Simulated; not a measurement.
# Vibrational modes of LaGaO₃

LaGaO₃ (space group Pm3̄m, No. 221), a = 3.865 Å. Drawn are three of the zone-centre modes. The arrows give direction and relative size of each atom's displacement. Modes computed with PBEsol by linear response (a plane-wave cutoff of 420 eV and 8 × 8 × 8 k-points), at the computed lattice constants.

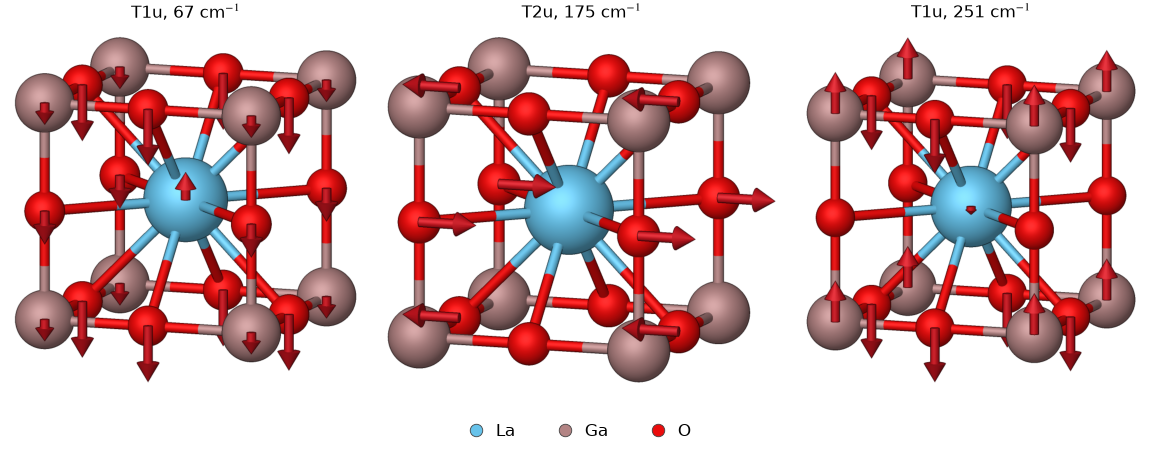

The T1u mode at 67 cm⁻¹ is threefold, so the motion can also point elsewhere; in it O has 46 % of the kinetic energy. It absorbs infrared light. The T2u mode at 175 cm⁻¹ is threefold, so the motion can also point elsewhere; in it the La atom and the Ga atom stay at rest and the O atoms move. The T1u mode at 251 cm⁻¹ is threefold, so the motion can also point elsewhere; in it Ga has 53 % of the kinetic energy. It absorbs infrared light. The electric field that a polar vibration sets up near the zone centre splits off a longitudinal mode at a higher frequency, which isn't drawn here.

Away from the zone centre this structure has imaginary frequencies with PBEsol, so it isn't stable at this level.

Whether LaGaO₃ takes this structure at room conditions isn't tested here.

Measured cost: 2.5 min on 4 threads of Arm Neoverse V1, shared host (DFPT phonons and Raman tensors, PBEsol, LaGaO3, 5 atoms, k-mesh 8×8×8, cutoff 420 eV).
